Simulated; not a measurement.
## Run report: C₄H₈Br₂, single-point calculation

System: C₄H₈Br₂, SMILES CC(Br)C(C)Br.
Method: RKS PBE0-D4/def2-TZVPP.

The geometry comes from this level: PBE0-D4/def2-TZVP.

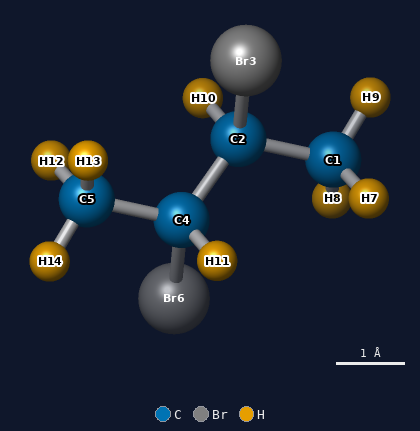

Fig. 1: The input geometry (ball-and-stick view, seen at a tilt; atoms are numbered from 1 in the order of the input). Bond lengths as drawn: Br–C 1.97 Å, C–C 1.51 to 1.52 Å and C–H 1.09 Å.

Key numbers:

- outcome: converged
- total energy: −144352.3074 eV
- mean-field energy: −144351.9725 eV
- dispersion energy: −0.3349 eV
- SCF solution under orbital rotations: stable
- HOMO: −7.89 eV
- LUMO: −0.76 eV
- hardware: 2 CPU threads and a GPU, shared host
- wall time: 2.8 s (CPU time 3.2 s)
- peak memory: 0.86 GiB

Input file:
```yaml
crystal:
  periodic: [false, false, false]
  atoms:
    - {symbol: C, position_ang: [-0.092909, 0.324338, 1.930690]}
    - {symbol: C, position_ang: [0.313417, -0.303964, 0.619977]}
    - {symbol: Br, position_ang: [2.272297, -0.118049, 0.451685]}
    - {symbol: C, position_ang: [-0.313257, 0.304158, -0.620032]}
    - {symbol: C, position_ang: [0.092762, -0.324580, -1.930632]}
    - {symbol: Br, position_ang: [-2.272198, 0.119044, -0.451643]}
    - {symbol: H, position_ang: [0.107447, 1.397666, 1.924586]}
    - {symbol: H, position_ang: [-1.159670, 0.170896, 2.101408]}
    - {symbol: H, position_ang: [0.460847, -0.123884, 2.755062]}
    - {symbol: H, position_ang: [0.152193, -1.382425, 0.624599]}
    - {symbol: H, position_ang: [-0.151632, 1.382558, -0.624895]}
    - {symbol: H, position_ang: [-0.108348, -1.397768, -1.924409]}
    - {symbol: H, position_ang: [1.159645, -0.171893, -2.101278]}
    - {symbol: H, position_ang: [-0.460603, 0.123914, -2.755118]}
basis:
  gaussian: {orbitals: def2-TZVPP}
hamiltonian: {xc: pbe0, dispersion: d4}
output: {orbitals: {seedname: orbitals}}
```

Command:
```bash
dft run in.yaml --threads 2 --pin off --events-out ev --progress --plain --max-ram 31744MiB --backend cuda --devices 0, --max-vram 18GiB
```

Log:
```
Functional definition: PBE0
  name "PBE0"
  cite "Adamo & Barone, J. Chem. Phys. 110, 6158 (1999) doi:10.1063/1.478522"
  cite "Perdew, Burke & Ernzerhof, Phys. Rev. Lett. 77, 3865 (1996) doi:10.1103/PhysRevLett.77.3865"
  parent pbe
  parameter a = 0.25
  parameter kappa = 0.804
  parameter beta = 0.06672455060314922
  exchange = (1 - a)*pbe_x(kappa = kappa, mu = beta*pi^2/3) + a*exact_x
  correlation = pbe_c(beta = beta)
2018 factors; their error is unknown
mean field evaluation 1: about -144340.3281 eV, gradient 6.8e1 eV
mean field evaluation 2: about -144329.9876 eV, gradient 9.1e1 eV
mean field evaluation 4: about -144351.0687 eV, gradient 5.3e0 eV
mean field evaluation 8: about -144351.9724 eV, gradient 1.9e-1 eV
mean field evaluation 16: about -144351.9724 eV, gradient 2.8e-5 eV
mean field -144351.97241915 eV, -5304.8371411224 hartree, gradient 2.8e-5 eV, S^2 0.000000; 0 other end points of the search recorded, 0 dependent functions left out
reference -144351.97245180 eV, -5304.8371423223 hartree; 51, 51 occupied and 281, 281 virtual orbitals, 2018 factors
Total energy: -144352.30736665 eV, -5304.8494502162 hartree
```

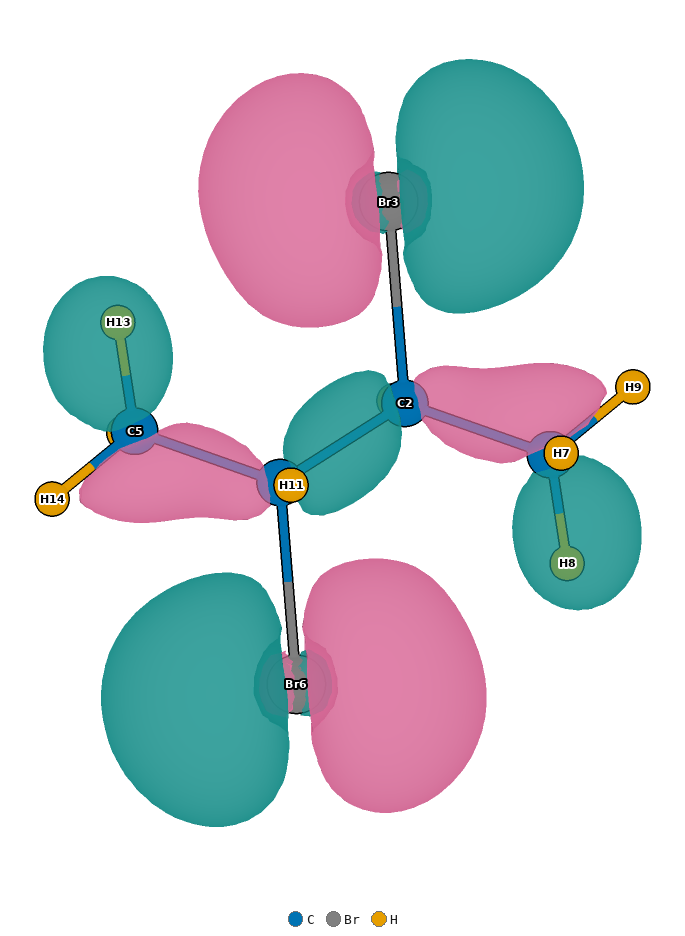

Fig. 2: The HOMO at ±0.08 Å⁻³ᐟ² (teal and pink are the two phases), seen face on. Its energy is −7.89 eV.

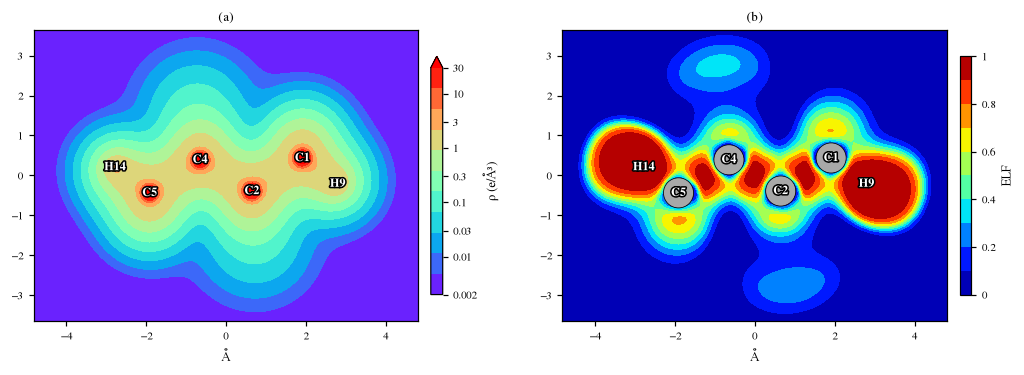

Fig. 3: (a) total electron density; (b) ELF on the plane of atoms C2, C1 and H9. Grey discs, where drawn, cover atomic cores. The section cuts through C and H sites. C–C (1.51 Å): ρ is about 1.7 e/Å³ halfway; the ELF peaks at about 0.95 between the atoms, which marks localised, shared-pair bonding. C–H (1.09 Å): ρ is about 2 e/Å³ halfway; the ELF climbs to about 1 towards the hydrogen, as it does in any bond to H (a covalent bond by its length).

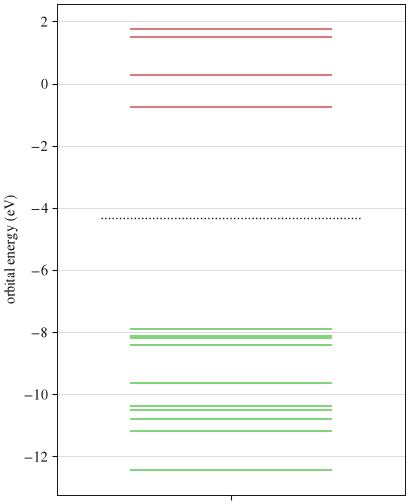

Fig. 4: Orbital energies near the frontier; the dotted line parts filled from empty levels, and levels within 0.02 eV of each other stand side by side. Highest filled −7.89 eV, lowest empty −0.76 eV, 7.13 eV apart.

Hardware: one NVIDIA H100 GPU, with 2 threads of AMD EPYC 7R13. The machine and GPU were shared with other jobs. The program was a development build.
